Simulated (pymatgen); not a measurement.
# Sr₄Al₆SO₁₆: powder lines of still and of vibrating atoms

Sr₄Al₆SO₁₆ in the cubic space group I4̄3m; a = 9.400 Å. The lines were computed for Cu Kα₁ radiation (1.5406 Å) by kinematic theory, once with the atoms at rest and then with B factors that average 1.37 Å², 2.73 Å² and 5.47 Å². Each pattern is scaled to its strongest line; the right panel compares each line with its height for atoms at rest, relative to the line at the lowest angle.

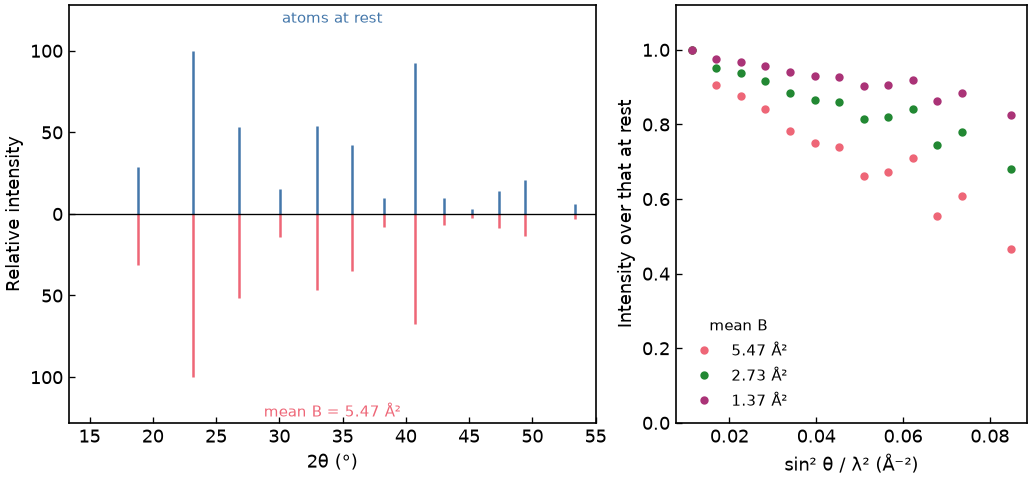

Thermal motion leaves every line where it is and weakens it by exp(−2B sin² θ/λ²), the more the higher the angle. (521) at 53.34°, the line at the highest angle that all runs share, keeps 47 % of its intensity when B averages 5.47 Å², measured against (200) at 18.86°. The formula with that mean B gives 45 %.

Measured cost of the runs behind these results (pymatgen, X-ray powder pattern, Sr4Al6SO16): 4 runs, 2.5 to 2.7 s each, on 1 thread of AMD EPYC 9R14 (Zen 4), shared host.
